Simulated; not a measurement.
# Structure of Ba₃N

Ba₃N (space group P6₃/mcm, No. 193); a = 7.773 Å and c = 7.034 Å. This is the relaxed structure, by r²SCAN.

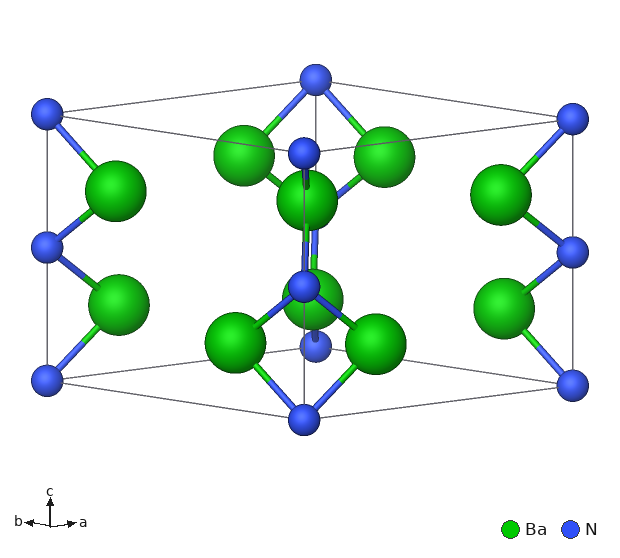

The frame is the conventional cell.

Each Ba has two N neighbours, 2.72 Å away. Each N is bound to six Ba. The bonds drawn link the atoms into chains.

With 2 formula units in a cell of 368.0 Å³ the density is 3.84 g/cm³. Whether Ba₃N takes this structure at room conditions isn't tested here.

Measured cost: 83 s on 4 threads of Arm Neoverse V1, shared host (cell relaxation, r2SCAN, Ba3N, 8 atoms, k-mesh 6×6×6, cutoff 500 eV).
